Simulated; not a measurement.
# Relaxation around Si on the Al site in AlP

Si on the Al site in AlP, a crystal with space group F4̄3m: charge state −1, in a supercell of 54 atoms. The atoms were relaxed with r²SCAN.

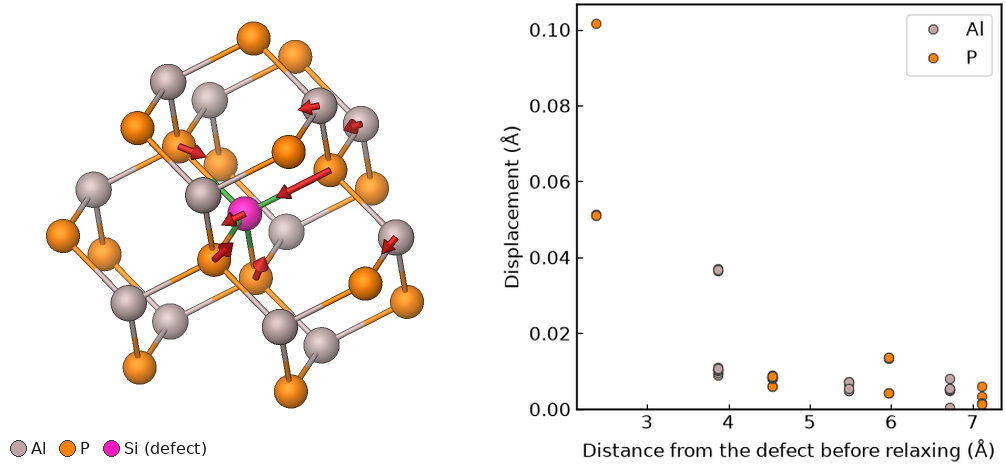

Left: the surroundings of the defect before relaxing, with arrows 15 times as long as the displacements. Right: how far each other atom moves.

The nearest neighbours of the Si atom are four P. Their distance from it shrinks from 2.37 to 2.31 Å on average. The largest displacement of another atom is 0.10 Å; beyond 5.8 Å, half the shortest distance between a defect and its periodic image, no atom moves by more than 0.02 Å.

Measured cost: 4.2 min on 4 threads of Arm Neoverse V2, shared host (relaxation of atoms, r2SCAN, Al26SiP27, 54 atoms, charge -1, k-mesh 2×2×2, cutoff 500 eV).
